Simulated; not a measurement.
# The complex V_N-V_Ga in GaN (F-43m) at charge 0, part 2 of 2

How does the lattice of GaN (F-43m) respond to V_N-V_Ga at charge 0, and which states lie at the filling edge? The model is a cell of 54 host atoms with 1 N and 1 Ga taken out.

Plane-wave PAW DFT, r2SCAN; relaxation and single points of a defect supercell.

So far: Starting point; Geometry, r2SCAN.

### 2. Geometry, r2SCAN (continued)

Level of this step: plane-wave PAW DFT, r2SCAN; relaxation of all atoms of a defect supercell; PAW set soft_1.

Relaxation path:

```tsv
step	energy less that of the first step (eV)	largest force component (eV/Å)
1	0.0000	1.6547
2	-1.2015	0.9715
3	-1.4429	0.6326
4	-1.5352	0.4352
5	-1.5737	0.1212
6	-1.5789	0.0403
7	-1.5800	0.0315
8	-1.5808	0.0183
```

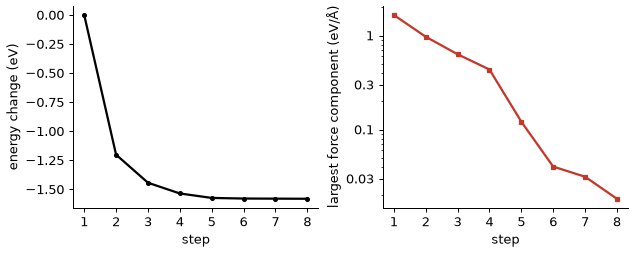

Energy and largest force along the relaxation.

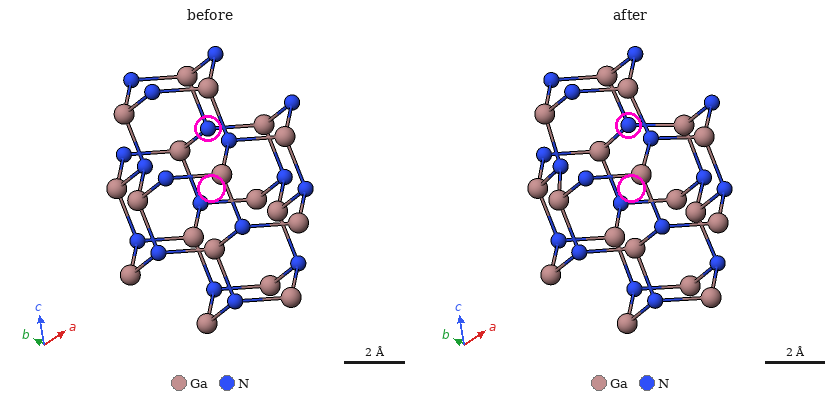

Before and after: the atoms that start within 5 Å of the centre. N28, which moves most, is ringed if it is among them. A ring with no atom in it marks the empty centre.

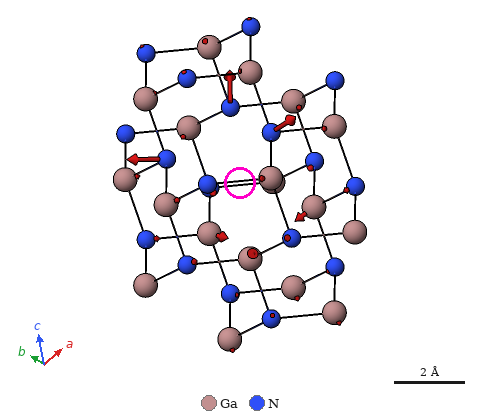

Displacements in the relaxation from the typed sites near the centre, exaggerated, the mean shift taken out; the longest in the cell stands for 0.19 Å. A ring marks the centre wherever it is empty.

The atoms that moved most (Å, from the sites as typed, ahead of the random displacement, the mean shift of all atoms taken out):

```tsv
atom	dx	dy	dz	length
N28	0.116	0.116	0.103	0.194
N24	-0.080	0.094	-0.096	0.157
N12	0.094	-0.079	-0.095	0.155
Ga27	0.023	0.024	0.059	0.068
Ga31	-0.059	0.016	-0.020	0.065
Ga43	0.016	-0.059	-0.020	0.064
N32	-0.024	-0.008	-0.019	0.031
N44	-0.007	-0.024	-0.019	0.031
```

The largest force component ends at 0.0183 eV/Å, within the tolerance of 0.02 eV/Å. The energy fell by 1.58 eV, counted from the randomly displaced start.

The atoms nearest to the centre after the run:

```tsv
atom	distance (Å)
Ga27	2.403
Ga43	2.408
Ga31	2.413
N24	2.601
N12	2.604
N28	2.638
N38	3.296
N44	3.297
N22	3.299
N32	3.301
N10	3.301
Ga39	3.301
Ga23	3.302
N16	3.302
Ga11	3.303
Ga17	3.307
```

### 3. Levels and charges at this geometry

This run also reports how far each state near the gap is spread, and the spin density at the nuclei.

The input, q0_M2.point/input.yaml:

```yaml
crystal:
  checkpoint: "../q0_M2.relax.run"
  host: checkpoint
basis:
  ecutwfc: 500
  xc_grid: 2
hamiltonian:
  xc: r2scan
  pseudopotentials: { kind: paw, paw: { folder: soft_1 } }
kpoints:
  mp_grid: { grid: [2, 2, 2], shift: [0.5, 0.5, 0.5] }
magnetization:
  spin_polarized: true
  initial_magnetization: 2
  spin_locking: { lock_magnetization: hard }
scf:
  occupations: { method: fermi_dirac, width: 0.01 }
  max_iter: 80
output:
  forces: true
  eigenvalues: true
  charged_corrections:
    epsilon: 6.0
    static_epsilon: 10.56
    defect_position: [0.375, 0.375, 0.541667]
  eigenstates: { localisation: true }
  populations: true
  efg: {}
  band_densities: [{ bands: [v1, v1] }, { bands: [c1, c1] }]
  write_density: true
  write_potential: true
  volumetric_format: npy
  elf: true
checkpoint:
  read: "../q0_M2.relax.run"
  write: "../q0_M2.point.run"
  compress: false
  write_wavefunctions: false
  write_every: 100000
```

The run is started by

```sh
$ dft run input.yaml --threads 8 --pin off --max-ram 15073MiB --backend cpu --events-out ev --progress --plain --runs-dir out
```

Numbers of over 12 decimals in the logs are rounded to 6 here.

The log of the run:

```text
[...]
crystal.checkpoint: the structure is that of <dir>, a `relax` run, at its step 8: its result, under r2scan at a charge of 0 e; 52 atoms read, 0 with a starting moment; crystal.structure_sha256 for this input is
[...]
Crystal: 52 atoms, lattice volume = 614.353 Å³
Basis set: ecut = 500 eV, 15593 PW (Γ), exchange–correlation on 144×144×144 points (8 copies of the dense FFT grid, shifted against one another)
Bands: 287, of which v1, the nominal top of the filled ones, is band 234 counted from 1 (233 counted from 0)
Symmetry: 1 space group operations
[...]
k-points: 4 of 8 (time reversal used)
[...]
Stability of the state it starts from, as read at its close in the collinear treatment: not read, because the mixer in use, unlike msr1, does not test its closes by its own steps (another_mixer); its run was given moments
Starting moments: Σ|m| = 2 μB on 52 of 52 sites; this step starts from the density that it was given
[...]
SCF iter   2: F=-108579.121625 eV  HF=-108579.121625 eV  |F-HF|=6.87e-9  |Δ(HF+E_count)|=   5.62e-9  Δρ=6.01e-7 (↑5.85e-7 ↓6.01e-7)  dr2=8.01e-9  dr2_τ=4.60e-11  dr2_m=1.98e-11  M=2.000 μB ∫|m|=2.351 μB  ethr=2.93e-12  ⟨swp⟩=6.0  Hψ=10080  notcnv=0
SCF 1 converged in 2 iterations: F = -108579.121625 eV  dr2 = 8.01e-9
[...]
this state was not tested for a lower state beside it, because the mixer in use, unlike msr1, does not test its closes by its own steps (another_mixer; see scf.mixing.algorithm and scf.lower_state_search)
SCF converged after 2 iterations
Magnetization: 2.0000 μB (235.0000 up, 233.0000 down)
Absolute magnetization: 2.3542 μB (∫|ρ↑−ρ↓|, with the PAW one-centre terms)
[...]
Per-site moments (μB) at R_I (Å): [(7.465496704323986e-5, 0.802811), (-0.00142942, 0.798586), (0.00011684, 0.798586), [... 49 left out ...]
Free energy (F): -108579.121625 eV
[...]
Internal energy: -108579.121617 eV  (E = F + TS)
E sigma→0 (E₀):  -108579.121621 eV
Entropy (-TS):   -0.000008 eV (-0.000 meV/atom)
Fermi energy:    9.592131 (↑ 10.457634, ↓ 9.592131) eV
[...]
--- Forces (eV/Å), atoms counted from 1 ---
  atom   1  Ga    -0.00421366    -0.00200069     0.00917363
  atom   2  N      0.00195574     0.00310982    -0.00919635
  [... 9 atoms left out ...]
  atom  12  N      0.00596873    -0.00465945    -0.00788990
  [... 9 atoms left out ...]
  atom  22  N     -0.00357644    -0.00540290     0.00424568
  [... 1 atom left out ...]
  atom  24  N     -0.00155944     0.00904432    -0.00465414
  [... 2 atoms left out ...]
  atom  27  Ga    -0.00600755    -0.00599303    -0.00310847
  atom  28  N     -0.00121531    -0.00427611     0.00078198
  [... 2 atoms left out ...]
  atom  31  Ga     0.00407933    -0.00097678     0.00052184
  atom  32  N     -0.00107896     0.00508482     0.00046091
  [... 5 atoms left out ...]
  atom  38  N     -0.00357417    -0.00483922     0.00002270
  [... 4 atoms left out ...]
  atom  43  Ga     0.00249724     0.00507010     0.00067290
  atom  44  N      0.00122667    -0.00043146    -0.00089010
  [... 8 atoms left out ...]
  max |Σ_I F_I| component: 3.87e-3 eV/Å
--- PAW observables at the nuclei: V_zz in 10²¹ V/m², potentials from the cell's mean, atoms counted from 1 ---
  [... 22 lines on atoms farther from the defect left out ...]
  atom  12  N  V_zz =    +2.400199   η = 0.0280   by run symmetry: allowed
            electrostatic potential = -517.448756 V   contact ρ = 1413.850991 e/Å³   contact ρ_s (e/Å³): all electrons +0.705633, valence +1.239096
  [... 18 lines on atoms farther from the defect left out ...]
  atom  22  N  V_zz =    +1.520162   η = 0.1973   by run symmetry: allowed
[...]
atom  24  N  V_zz =    +2.434905   η = 0.0279   by run symmetry: allowed
[...]
atom  27  Ga V_zz =    +8.723465   η = 0.1816   by run symmetry: allowed
[...]
atom  28  N  V_zz =    +4.272937   η = 0.0205   by run symmetry: allowed
[...]
atom  31  Ga V_zz =    +8.991373   η = 0.2182   by run symmetry: allowed
[...]
atom  32  N  V_zz =    +1.492205   η = 0.2396   by run symmetry: allowed
[...]
atom  38  N  V_zz =    +1.482306   η = 0.2517   by run symmetry: allowed
[...]
atom  43  Ga V_zz =    +8.992489   η = 0.2195   by run symmetry: allowed
[...]
atom  44  N  V_zz =    +1.492110   η = 0.2348   by run symmetry: allowed
[...]
--- Band table (eV; the first three rows and the last of 8) ---
[...]
[... further k-points left out ...]
--- Löwdin populations: 52 sites ---
  site symbol       q [e]    m [muB]
     0     Ga     12.1603     0.0004
     1      N      5.8076    -0.0012
  [... 9 atoms left out ...]
    11      N      5.6919     0.5272
  [... 9 atoms left out ...]
    21      N      5.7919     0.0028
  [... 1 atom left out ...]
    23      N      5.6910     0.5299
  [... 2 atoms left out ...]
    26     Ga     12.3436     0.0354
    27      N      5.6436     0.6607
  [... 2 atoms left out ...]
    30     Ga     12.3420     0.0297
    31      N      5.7921     0.0028
  [... 5 atoms left out ...]
    37      N      5.7920     0.0067
  [... 4 atoms left out ...]
    42     Ga     12.3420     0.0298
    43      N      5.7921     0.0028
  [... 8 atoms left out ...]
  spilling = 0.001733 (of n_electrons = 468.000000)
--- Band densities, each state counted as filled ---
  window                                       electrons  max residual (eV)  cut levels
  bands: [v1, v1]                    1.000000 + 1.000000             2.9e-5           0
  bands: [c1, c1]                    1.000000 + 1.000000             2.7e-5           0
```

Wall time 55 s (8 threads of Arm Neoverse V2, shared host); peak memory 7.7 GiB; 6.6 min of CPU time.

States next to the filling edge at the first k-point, on the run's own zero (eigenstates.tsv). The participation number counts the atoms that a state is spread over, of 52; bands count from 0.

```tsv
spin	band	energy (eV)	occupation	participation	largest share on	share
down	227	8.285	1.00	30.8	N2	0.06
down	228	8.299	1.00	30.8	N2	0.06
down	229	8.518	1.00	19.3	N28	0.11
down	230	8.662	1.00	29.2	N18	0.05
down	231	8.680	1.00	24.7	N24	0.10
down	232	9.001	1.00	20.9	Ga27	0.08
down	233	9.889	0.00	3.4	N28	0.52
down	234	9.968	0.00	4.0	N24	0.35
down	235	11.859	0.00	35.4	Ga27	0.09
down	236	12.542	0.00	19.6	Ga27	0.16
down	237	12.662	0.00	9.7	Ga43	0.20
up	229	8.181	1.00	29.3	N22	0.06
up	230	8.264	1.00	30.2	N28	0.08
up	231	8.424	1.00	14.5	N12	0.16
up	232	8.585	1.00	31.4	N50	0.05
up	233	8.735	1.00	22.8	N12	0.09
up	234	8.884	1.00	24.0	Ga27	0.09
up	235	11.793	0.00	33.1	Ga27	0.10
up	236	12.441	0.00	19.6	Ga27	0.16
up	237	12.553	0.00	9.1	Ga43	0.20
up	238	13.556	0.00	47.7	Ga47	0.03
up	239	13.662	0.00	46.8	Ga49	0.03
```

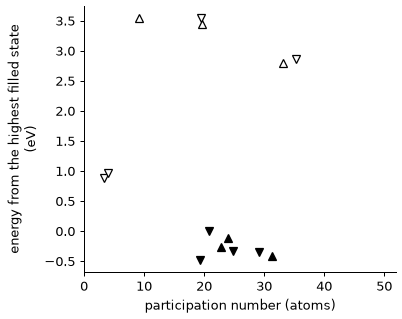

States next to the filling edge at the first k-point: energy against spread. Filled marks are occupied, open marks empty; triangles up and down are the spins.

Under r2SCAN at the first k-point of a 2×2×2 shifted mesh, the highest filled state is spin down, spread over 21 of 52 atoms, and the lowest empty one, 0.89 eV above it, is spin down, spread over 3 of 52 atoms.

Löwdin populations of the atoms near the centre, and their excess over far atoms of the same element, which can also hold differences between inequivalent host sites (the log counts sites from 0):

```tsv
atom	distance from the centre (Å)	electrons	excess
Ga27	2.40	12.344	0.182
Ga43	2.41	12.342	0.181
Ga31	2.41	12.342	0.181
N24	2.60	5.691	-0.113
N12	2.60	5.692	-0.112
N28	2.64	5.644	-0.161
N38	3.30	5.792	-0.012
N44	3.30	5.792	-0.012
```

The largest moments in the atoms' spheres: N28 0.47, N24 0.37, N12 0.37, N34 0.07, N46 0.07, N52 0.06 μB.

Contact couplings A = (2/3) μ0 ge μB gN μN ρs / (2S h), for each element's most abundant magnetic isotope:

```tsv
atom	isotope	distance from the centre (Å)	contact spin density (e/Å³)	A (MHz)
Ga45	69Ga	3.31	-0.701	-55.9
Ga33	69Ga	3.32	-0.701	-55.8
Ga25	69Ga	4.03	-0.633	-50.4
Ga39	69Ga	3.30	-0.620	-49.4
Ga17	69Ga	3.31	-0.618	-49.3
Ga23	69Ga	3.30	-0.613	-48.8
Ga11	69Ga	3.30	-0.611	-48.7
Ga19	69Ga	4.01	-0.573	-45.7
Ga7	69Ga	4.02	-0.570	-45.5
Ga27	69Ga	2.40	0.295	23.5
```

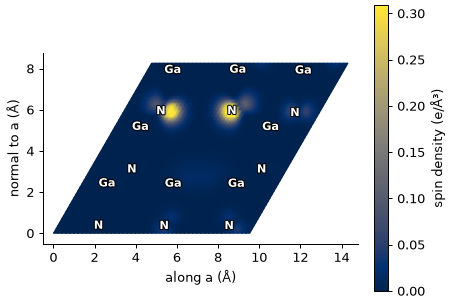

Spin density in the ac plane at fractional y = 0.375, through the centre, with atoms of Ga and N within 0.45 Å of it.

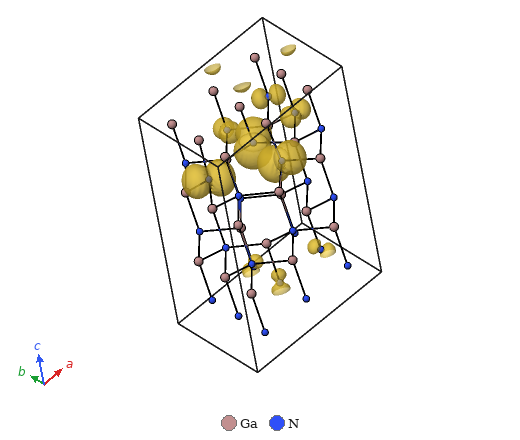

Surface of spin density = 0.026 e/Å³, which holds about 70 % of the integral of its size.

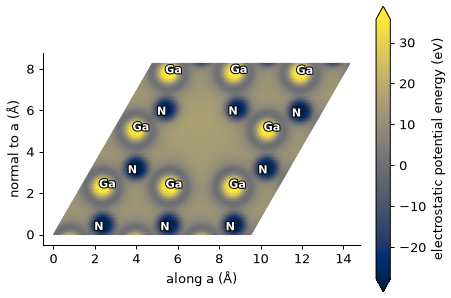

Electrostatic potential energy in the ac plane at fractional y = 0.375, through the centre, with atoms of Ga and N within 0.45 Å of it. With pseudopotentials it is smooth inside the atoms' cores, unlike the true potential.

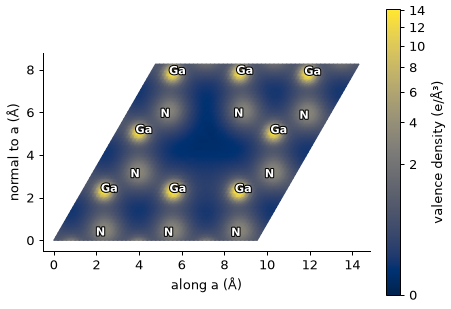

Valence density in the ac plane at fractional y = 0.375, through the centre, with atoms of Ga and N within 0.45 Å of it. It is the smooth field of the valence electrons, not physical close to the nuclei. The colour scale is stretched toward low values.

From the caveats of place-levels on the r2SCAN run of this state at a 2×2×2 shifted mesh, each cut to its opening words:

- charge 0 (2 μB): the far atoms show a dipole or second moment of the defect's charge, for which the correction takes or leaves out 0.114 eV: further moments aren't read, and [...]
- charge 0 (2 μB): flagged: stability check not made

### 4. Summary of results

| Property | Result |
| --- | --- |
| charge | 0 |
| total moment | 2.00 μB, locked in the input |
| energy gained in the first finished relaxation of this state as set up | 1.58 eV, from the randomly displaced start |
| largest displacement from the ideal sites | 0.19 Å |
| atoms nearest to the centre | Ga 2.40, Ga 2.41, Ga 2.41, N 2.60, N 2.60, N 2.64 Å |
| highest filled state at the first k-point | spin down, spread over 21 of 52 atoms |
| lowest empty state at the first k-point | 0.89 eV above it, spin down, spread over 3 of 52 atoms |
| largest moment in an atom's sphere | 0.47 μB on N28 |
| largest contact hyperfine coupling | -56 MHz (69Ga, Ga45) |

What this shows: At charge 0 the cell relaxes by 1.58 eV from its start (a figure that depends in part on that start) in its first finished relaxation; after the last one (r2SCAN) atoms stand up to 0.19 Å from the ideal sites; at the first k-point the highest filled state is spread over 21 of 52 atoms and the lowest empty one lies 0.89 eV above it. place-levels (r2SCAN) holds charge 0 at 2 μB (lowest) and 0 μB (0.13 eV over the lowest), and puts (+1/0) at 0.70 eV and (0/−1) at 1.05 eV above the valence top, with a gap of 2.17 eV. The energy fell by 1.581 eV from the randomly displaced start; against the sites as typed, N28 ends farthest off, by 0.19 Å, once the mean shift is taken out. Keep in mind: r2SCAN makes the gap too small and tends to spread out bound carriers.

[Logs are printed without paths, hosts, clocks, repeated set-up lines and the standing remarks that a program may print on its own settings, such as how far it seeks lower states.]

[Hosts, paths, dates, database ids (printed as entryN), source tags and the programs' standing remarks are cut or masked in the printed files.]

[A defect's name tells the site on which it was built; relaxed atoms can leave that site.]

[For some hosts the program warned that the k-mesh of the response run may be too coarse for force constants and the static dielectric constant; such warnings are not shown here.]
